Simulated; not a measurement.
# Molecular dynamics of C$_{3}$H$_{4}$F$_{2}$O (part 1 of 2)

The run: molecular dynamics of C$_{3}$H$_{4}$F$_{2}$O. Method and program: UKS r2SCAN-d3bjatm/def2-SVP.

The geometry comes from this level: PBE0-D4/def2-TZVP. Figures and captions count atoms from 1; the log counts them from 0 in places.

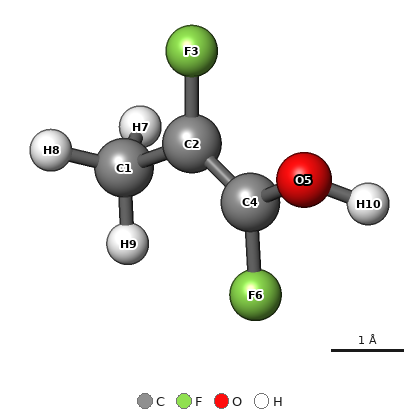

**Figure 1.** The starting structure (ball-and-stick view, seen at a tilt; atoms are numbered from 1 in the order of the input). Bond lengths as drawn: C–C 1.33 to 1.48 Å, C–F 1.34 to 1.35 Å, C–H 1.09 Å, C–O 1.33 Å and H–O 0.96 Å.

Key numbers

```csv
quantity,value
outcome,finished
mean temperature over the second half,221 K
trajectory,"30 steps, 60 fs"
ensemble,nvt_langevin
temperature in the input,500 K
time step,2 fs
potential energy (last step),−10642.4169 eV
mean-field energy (last step),−10642.3713 eV
dispersion energy (last step),−0.0456 eV
SCF solution under orbital rotations (last step),stable
largest force (length of the vector) (last step),2.090 eV/Å
dipole moment (last step),2.25 D
hardware,"4 threads of Arm Neoverse V1, 23 GiB of memory available, shared host"
wall time,95 s (CPU time 6.1 min)
peak memory,0.23 GiB
```

So short a trajectory is not equilibrated. The logged temperature at the start can lie below the typed one, since it is counted over all degrees of freedom. The temperature stays far from the 500 K of the thermostat over the second half: the run isn't equilibrated.

Input
```yaml
crystal:
  periodic: [false, false, false]
  atoms:
    - {symbol: C, position_ang: [-0.635751, -1.013369, 0.876052]}
    - {symbol: C, position_ang: [0.263288, -0.392793, -0.116947]}
    - {symbol: F, position_ang: [1.207973, -1.211771, -0.613598]}
    - {symbol: C, position_ang: [0.221011, 0.850572, -0.576440]}
    - {symbol: O, position_ang: [0.967371, 1.340101, -1.567479]}
    - {symbol: F, position_ang: [-0.675517, 1.721195, -0.089177]}
    - {symbol: H, position_ang: [-0.065743, -1.372127, 1.737817]}
    - {symbol: H, position_ang: [-1.154118, -1.871721, 0.438633]}
    - {symbol: H, position_ang: [-1.377917, -0.295768, 1.221985]}
    - {symbol: H, position_ang: [1.332304, 2.194381, -1.307947]}
basis:
  gaussian: {orbitals: def2-SVP}
magnetization: {spin_polarized: true, initial_magnetization: 0}
hamiltonian: {xc: {name: r2SCAN}, dispersion: d3bjatm}
md: {timestep: 2 fs, n_steps: 30, ensemble: nvt_langevin, temperature: 500, initial_velocities: maxwell_boltzmann, friction: 0.01, seed: 442}
```

Launched with:
```bash
dft run in.yaml --threads 4 --pin off --events-out ev --progress --plain --max-ram 10444MiB
```

What the program printed
```
Functional definition: r2SCAN
  name "r2SCAN"
  cite "Furness, Kaplan, Ning, Perdew & Sun, J. Phys. Chem. Lett. 11, 8208 (2020) doi:10.1021/acs.jpclett.0c02405"
  cite "Furness, Kaplan, Ning, Perdew & Sun, J. Phys. Chem. Lett. 11, 9248 (2020) doi:10.1021/acs.jpclett.0c03077"
  parent r2scan
  parameter k0 = 0.174
  parameter k1 = 0.065
  parameter a1 = 4.9479
  exchange = r2scan_x(k0 = k0, k1 = k1, a1 = a1)
  correlation = r2scan_c
1145 factors; their error is unknown
mean field evaluation 1: about -10636.3496 eV, gradient 3.9e1 eV
mean field evaluation 2: about -10632.3591 eV, gradient 4.9e1 eV
mean field evaluation 4: about -10642.6590 eV, gradient 3.0e0 eV
mean field evaluation 8: about -10642.7025 eV, gradient 1.2e-1 eV
mean field evaluation 16: about -10642.6341 eV, gradient 1.8e-4 eV
mean field -10642.63405156 eV, -391.1095875583 hartree, gradient 1.4e-5 eV, S^2 0.000000; 0 other end points of the search recorded, 0 dependent functions left out
the calculation of the forces begins
reference -10642.63405987 eV, -391.1095878637 hartree; 24, 24 occupied and 80, 80 virtual orbitals, 1145 factors
md step     0: t =     0.00 fs  T =   450.0 K  F+E_penalty+E_count = -10642.67947815 eV  E_kin = 0.581670 eV  (34 SCF iters)
these checks for a lower state are left out or cut short: starts, cluster_reference, orbital_swaps, neighbouring_geometries, increment
1145 factors; their error is unknown
mean field -10642.52440025 eV, -391.1055579471 hartree, gradient 1.4e-5 eV, S^2 0.000000; 0 other end points of the search recorded, 0 dependent functions left out
the calculation of the forces begins
reference -10642.52440865 eV, -391.1055582557 hartree; 24, 24 occupied and 80, 80 virtual orbitals, 1145 factors
md step     1: t =     2.00 fs  T =   376.7 K  F+E_penalty+E_count = -10642.56982200 eV  E_kin = 0.486870 eV  (36 SCF iters, 3 dispersion substeps)
[... from here on the SCF iterations and repeated set-up lines of each step are left out, up to the last step ...]
md step     2: t =     4.00 fs  T =   223.1 K  F+E_penalty+E_count = -10642.42146522 eV  E_kin = 0.288335 eV  (36 SCF iters, 3 dispersion substeps)
md step     3: t =     6.00 fs  T =   147.0 K  F+E_penalty+E_count = -10642.37031039 eV  E_kin = 0.190025 eV  (37 SCF iters, 3 dispersion substeps)
md step     4: t =     8.00 fs  T =   197.5 K  F+E_penalty+E_count = -10642.42654273 eV  E_kin = 0.255246 eV  (36 SCF iters, 3 dispersion substeps)
md step     5: t =    10.00 fs  T =   272.8 K  F+E_penalty+E_count = -10642.53823645 eV  E_kin = 0.352649 eV  (35 SCF iters, 3 dispersion substeps)
md step     6: t =    12.00 fs  T =   273.7 K  F+E_penalty+E_count = -10642.52427036 eV  E_kin = 0.353821 eV  (34 SCF iters, 3 dispersion substeps)
md step     7: t =    14.00 fs  T =   244.5 K  F+E_penalty+E_count = -10642.43604403 eV  E_kin = 0.316000 eV  (35 SCF iters, 3 dispersion substeps)
md step     8: t =    16.00 fs  T =   179.7 K  F+E_penalty+E_count = -10642.36597309 eV  E_kin = 0.232276 eV  (35 SCF iters, 3 dispersion substeps)
md step     9: t =    18.00 fs  T =   143.9 K  F+E_penalty+E_count = -10642.31725129 eV  E_kin = 0.186020 eV  (37 SCF iters, 3 dispersion substeps)
md step    10: t =    20.00 fs  T =   187.1 K  F+E_penalty+E_count = -10642.32665365 eV  E_kin = 0.241791 eV  (37 SCF iters, 3 dispersion substeps)
md step    11: t =    22.00 fs  T =   255.8 K  F+E_penalty+E_count = -10642.45200108 eV  E_kin = 0.330651 eV  (36 SCF iters, 3 dispersion substeps)
md step    12: t =    24.00 fs  T =   297.3 K  F+E_penalty+E_count = -10642.46866601 eV  E_kin = 0.384351 eV  (36 SCF iters, 3 dispersion substeps)
md step    13: t =    26.00 fs  T =   336.2 K  F+E_penalty+E_count = -10642.48251704 eV  E_kin = 0.434614 eV  (36 SCF iters, 3 dispersion substeps)
md step    14: t =    28.00 fs  T =   279.5 K  F+E_penalty+E_count = -10642.45267209 eV  E_kin = 0.361280 eV  (35 SCF iters, 3 dispersion substeps)
md step    15: t =    30.00 fs  T =   253.0 K  F+E_penalty+E_count = -10642.41222758 eV  E_kin = 0.326981 eV  (35 SCF iters, 3 dispersion substeps)
md step    16: t =    32.00 fs  T =   265.2 K  F+E_penalty+E_count = -10642.41016183 eV  E_kin = 0.342827 eV  (35 SCF iters, 3 dispersion substeps)
md step    17: t =    34.00 fs  T =   307.4 K  F+E_penalty+E_count = -10642.46008112 eV  E_kin = 0.397363 eV  (35 SCF iters, 3 dispersion substeps)
md step    18: t =    36.00 fs  T =   264.6 K  F+E_penalty+E_count = -10642.43751490 eV  E_kin = 0.342072 eV  (37 SCF iters, 3 dispersion substeps)
md step    19: t =    38.00 fs  T =   251.7 K  F+E_penalty+E_count = -10642.43871111 eV  E_kin = 0.325299 eV  (36 SCF iters, 3 dispersion substeps)
md step    20: t =    40.00 fs  T =   170.6 K  F+E_penalty+E_count = -10642.32998639 eV  E_kin = 0.220521 eV  (36 SCF iters, 3 dispersion substeps)
md step    21: t =    42.00 fs  T =   151.1 K  F+E_penalty+E_count = -10642.29680301 eV  E_kin = 0.195269 eV  (36 SCF iters, 3 dispersion substeps)
md step    22: t =    44.00 fs  T =   134.4 K  F+E_penalty+E_count = -10642.24226880 eV  E_kin = 0.173701 eV  (37 SCF iters, 3 dispersion substeps)
md step    23: t =    46.00 fs  T =   134.2 K  F+E_penalty+E_count = -10642.22817799 eV  E_kin = 0.173524 eV  (37 SCF iters, 3 dispersion substeps)
md step    24: t =    48.00 fs  T =   151.8 K  F+E_penalty+E_count = -10642.26687534 eV  E_kin = 0.196275 eV  (35 SCF iters, 3 dispersion substeps)
md step    25: t =    50.00 fs  T =   164.4 K  F+E_penalty+E_count = -10642.25416361 eV  E_kin = 0.212455 eV  (35 SCF iters, 3 dispersion substeps)
md step    26: t =    52.00 fs  T =   209.3 K  F+E_penalty+E_count = -10642.33305191 eV  E_kin = 0.270592 eV  (35 SCF iters, 3 dispersion substeps)
md step    27: t =    54.00 fs  T =   219.5 K  F+E_penalty+E_count = -10642.34947941 eV  E_kin = 0.283740 eV  (35 SCF iters, 3 dispersion substeps)
md step    28: t =    56.00 fs  T =   235.1 K  F+E_penalty+E_count = -10642.37276214 eV  E_kin = 0.303838 eV  (35 SCF iters, 3 dispersion substeps)
md step    29: t =    58.00 fs  T =   308.0 K  F+E_penalty+E_count = -10642.40966108 eV  E_kin = 0.398065 eV  (35 SCF iters, 3 dispersion substeps)
these checks for a lower state are left out or cut short: starts, cluster_reference, orbital_swaps, neighbouring_geometries, increment
1145 factors; their error is unknown
mean field -10642.37132298 eV, -391.0999324612 hartree, gradient 1.1e-5 eV, S^2 0.000000; 0 other end points of the search recorded, 0 dependent functions left out
the calculation of the forces begins
reference -10642.37133106 eV, -391.0999327579 hartree; 24, 24 occupied and 80, 80 virtual orbitals, 1145 factors
1145 factors; their error is unknown
mean field evaluation 256: about -10642.3962 eV, gradient 3.0e0 eV
mean field -10642.37132298 eV, -391.0999324612 hartree, gradient 1.3e-5 eV, S^2 0.000000; 1 other end points of the search recorded, 0 dependent functions left out
the calculation of the forces begins
reference -10642.37133106 eV, -391.0999327579 hartree; 24, 24 occupied and 80, 80 virtual orbitals, 1145 factors
md step    30: t =    60.00 fs  T =   318.6 K  F+E_penalty+E_count = -10642.41693443 eV  E_kin = 0.411841 eV  (34 SCF iters, 3 dispersion substeps)
```

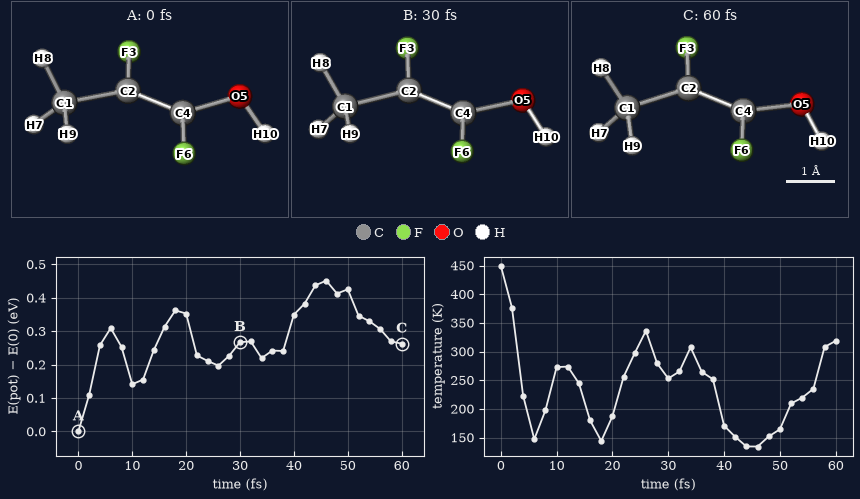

**Figure 2.** Frames of the molecular dynamics (ball-and-stick, seen at a tilt) above the curves, on which the letters mark them. The trajectory kept here has 31 frames over 60 fs. The temperature starts at 450 K, ranges from 134 to 450 K and averages 221 K over the second half. The potential energy ends 0.263 eV above its first value. After an unweighted best fit of the last frame on the first, the root-mean-square displacement is 0.18 Å, and H10 has moved furthest (0.36 Å).

```
Total energy: -10642.41694251 eV, -391.1016089479 hartree
Atom 0 at    -0.579640    -0.908235     1.000594 Å, force     1.641022    -0.107609     1.289764 eV/Å
Atom 1 at     0.317869    -0.454614    -0.077055 Å, force     0.927358    -0.864670    -0.250600 eV/Å
Atom 2 at     1.314298    -1.329151    -0.486473 Å, force    -1.037801     0.980381     0.453348 eV/Å
Atom 3 at     0.243795     0.766895    -0.601048 Å, force     0.777984    -0.251518    -0.249416 eV/Å
Atom 4 at     1.063820     1.388043    -1.461978 Å, force    -0.223406    -1.030922    -0.006813 eV/Å
Atom 5 at    -0.727130     1.564152    -0.166171 Å, force    -0.655188     0.714979     0.177667 eV/Å
Atom 6 at     0.044760    -1.136380     1.920688 Å, force    -0.341081    -0.253487    -0.823133 eV/Å
Atom 7 at    -1.118441    -1.791909     0.711472 Å, force    -0.692125    -0.730406    -0.010241 eV/Å
Atom 8 at    -1.206277    -0.109265     1.376470 Å, force    -0.638941     0.278839    -0.325768 eV/Å
Atom 9 at     0.882242     2.296312    -1.247631 Å, force     0.242180     1.264413    -0.254808 eV/Å
Dipole moment:    -0.208747     0.361215     0.214558 e Å
```

Trajectory as extended XYZ (Å, eV, eV/Å), 31 frames, from step=0 to step=30
```
10
Properties=species:S:1:pos:R:3:forces:R:3 step=0 time_fs=0.0 energy=-10642.67948 temperature=450.0
C    -0.6358   -1.0134    0.8761    0.0479   0.1398  -0.1030
C     0.2633   -0.3928   -0.1169    0.0499  -0.7220   0.2539
F     1.2080   -1.2118   -0.6136    0.1727  -0.1476  -0.0909
C     0.2210    0.8506   -0.5764    0.0608   0.7621  -0.3029
O     0.9674    1.3401   -1.5675    0.0425  -0.2453  -0.2602
F    -0.6755    1.7212   -0.0892   -0.2349   0.1849   0.1499
H    -0.0657   -1.3721    1.7378    0.1528  -0.1272   0.2435
H    -1.1541   -1.8717    0.4386   -0.1426  -0.2628  -0.1051
H    -1.3779   -0.2958    1.2220   -0.2153   0.1938   0.1075
H     1.3323    2.1944   -1.3079    0.0660   0.2244   0.1075
10
Properties=species:S:1:pos:R:3:forces:R:3 step=1 time_fs=2.0 energy=-10642.56982 temperature=376.7
C    -0.6347   -1.0084    0.8905   -1.3705   0.1431  -1.7512
C     0.2620   -0.4036   -0.1226   -0.1487   0.4562   0.0653
F     1.2107   -1.2128   -0.6083    0.3036  -0.2030  -0.1830
C     0.2180    0.8719   -0.5556    1.4712  -1.2626  -1.1871
O     0.9766    1.3475   -1.5775   -0.1130   0.3972   0.6358
F    -0.6803    1.6995   -0.0987   -1.1168   1.2227   0.6004
H    -0.0462   -1.3623    1.7096    0.3389  -0.3610   1.1224
H    -1.2117   -1.8731    0.4386    0.5819   0.5342   0.4052
H    -1.3929   -0.2451    1.1554    0.3195  -0.3228   0.3906
H     1.3265    2.2341   -1.3356   -0.2662  -0.6039  -0.0983
10
Properties=species:S:1:pos:R:3:forces:R:3 step=2 time_fs=4.0 energy=-10642.42146 temperature=223.1
C    -0.6364   -1.0057    0.8985   -1.3061   0.2734  -1.4912
C     0.2595   -0.4113   -0.1275   -0.2343   1.1613   0.0044
F     1.2140   -1.2132   -0.6019    0.3910  -0.2374  -0.2422
C     0.2214    0.8888   -0.5365    2.5062  -2.7989  -1.8689
O     0.9843    1.3551   -1.5837   -0.6935  -0.4116   0.9195
F    -0.6872    1.6803   -0.1074   -1.9020   2.0821   0.9413
H    -0.0183   -1.3683    1.7206   -0.2504  -0.0190   0.6161
H    -1.2432   -1.8612    0.4584    0.7499   0.5271   0.4205
H    -1.4032   -0.2097    1.1107    0.7035  -0.7127   0.6119
H     1.3114    2.2375   -1.3643    0.0358   0.1357   0.0886
10
Properties=species:S:1:pos:R:3:forces:R:3 step=3 time_fs=6.0 energy=-10642.37031 temperature=147.0
C    -0.6424   -1.0024    0.9017    0.1498   0.2822  -0.3990
C     0.2571   -0.4130   -0.1302   -0.1369   1.1303   0.0823
F     1.2182   -1.2148   -0.5963    0.3110  -0.1675  -0.2003
C     0.2326    0.8962   -0.5212    2.5964  -3.0163  -2.1735
O     0.9892    1.3596   -1.5859   -0.9040  -0.7280   1.1260
F    -0.6992    1.6674   -0.1129   -1.9842   2.2239   0.9483
H     0.0079   -1.3782    1.7505   -1.0114   0.4640  -0.3562
H    -1.2404   -1.8375    0.4877    0.3423  -0.1450   0.0506
H    -1.3977   -0.2075    1.0998    0.4958  -0.4612   0.7755
H     1.2944    2.2474   -1.3835    0.1412   0.4176   0.1462
10
Properties=species:S:1:pos:R:3:forces:R:3 step=4 time_fs=8.0 energy=-10642.42654 temperature=197.5
C    -0.6447   -0.9975    0.9040    1.3707   0.2426  -0.0324
C     0.2547   -0.4097   -0.1318    0.1920   0.4637   0.2502
F     1.2220   -1.2182   -0.5914    0.1309  -0.0377  -0.1144
C     0.2506    0.8930   -0.5130    1.7343  -1.9508  -2.1331
O     0.9923    1.3620   -1.5853   -0.6892  -0.1882   1.3347
F    -0.7152    1.6597   -0.1155   -1.2969   1.6890   0.6650
H    -0.0045   -1.3691    1.7672   -0.9366   0.5168  -0.5202
H    -1.2181   -1.8241    0.5143   -0.2029  -0.8373  -0.3617
H    -1.3732   -0.2247    1.1149   -0.2401   0.2873   0.8748
H     1.2810    2.2708   -1.3922   -0.0622  -0.1855   0.0372
10
Properties=species:S:1:pos:R:3:forces:R:3 step=5 time_fs=10.0 energy=-10642.53824 temperature=272.8
C    -0.6376   -0.9928    0.9052    0.4965   0.1442  -0.6439
C     0.2540   -0.4033   -0.1319    0.6406  -0.6503   0.5180
F     1.2265   -1.2221   -0.5861   -0.0572   0.0848  -0.0385
C     0.2748    0.8816   -0.5099    0.2942  -0.1102  -1.9094
O     0.9917    1.3620   -1.5822   -0.6257  -0.4985   1.1860
F    -0.7331    1.6560   -0.1143   -0.1942   0.8394   0.2639
H    -0.0556   -1.3427    1.7684   -0.0160   0.1231   0.1960
H    -1.1993   -1.8454    0.5264   -0.1025  -0.4314  -0.2993
H    -1.3587   -0.2334    1.1571   -0.4596   0.4086   0.6128
H     1.2646    2.2712   -1.3989    0.0239   0.0902   0.1144
10
Properties=species:S:1:pos:R:3:forces:R:3 step=6 time_fs=12.0 energy=-10642.52427 temperature=273.7
C    -0.6279   -0.9899    0.9059   -1.2257   0.1367  -0.8838
C     0.2585   -0.3978   -0.1314    0.8542  -1.5603   0.8745
F     1.2328   -1.2262   -0.5821   -0.1794   0.1389   0.0151
C     0.2997    0.8699   -0.5130   -1.1216   1.4585  -1.4482
O     0.9884    1.3597   -1.5755   -0.4820  -0.9750   0.7069
F    -0.7507    1.6569   -0.1107    0.8164   0.0738  -0.0894
H    -0.0972   -1.3257    1.7816    0.6751  -0.1822   0.6183
H    -1.1804   -1.8908    0.5205    0.3210   0.5942   0.0726
H    -1.3691   -0.2307    1.2279    0.1708  -0.3262  -0.1194
H     1.2448    2.2656   -1.4123    0.1712   0.6414   0.2532
10
Properties=species:S:1:pos:R:3:forces:R:3 step=7 time_fs=14.0 energy=-10642.43604 temperature=244.5
C    -0.6213   -0.9876    0.9080   -1.4001  -0.2164  -0.0101
C     0.2650   -0.3975   -0.1306    0.8709  -1.6441   1.0447
F     1.2404   -1.2313   -0.5779   -0.2448   0.1349   0.0611
C     0.3185    0.8630   -0.5238   -2.2605   1.9273  -0.5533
O     0.9852    1.3571   -1.5652    0.1026  -0.2285   0.0682
F    -0.7677    1.6599   -0.1084    1.4901  -0.4375  -0.3477
H    -0.1050   -1.3185    1.8170    0.5959  -0.0918  -0.0362
H    -1.1486   -1.9201    0.5152    0.3866   1.0264   0.2802
H    -1.3737   -0.2464    1.3037    0.4565  -0.5850  -0.7362
H     1.2276    2.2816   -1.4272    0.0028   0.1147   0.2293
10
Properties=species:S:1:pos:R:3:forces:R:3 step=8 time_fs=16.0 energy=-10642.36597 temperature=179.7
C    -0.6173   -0.9870    0.9139   -0.4002  -0.3290   0.7481
C     0.2707   -0.4030   -0.1268    0.8024  -0.8510   0.9027
F     1.2453   -1.2371   -0.5727   -0.2290   0.0701   0.0886
C     0.3277    0.8615   -0.5370   -3.0630   1.3478   0.6324
O     0.9845    1.3554   -1.5536    0.7638   0.9376  -0.7027
F    -0.7824    1.6631   -0.1064    1.8542  -0.7169  -0.5331
H    -0.0941   -1.3076    1.8488    0.4058  -0.0090  -0.6434
H    -1.1012   -1.9136    0.5191   -0.0164   0.4951   0.1704
H    -1.3625   -0.2843    1.3518    0.1174  -0.1807  -0.8817
H     1.2129    2.3067   -1.4467   -0.2350  -0.7640   0.2187
```
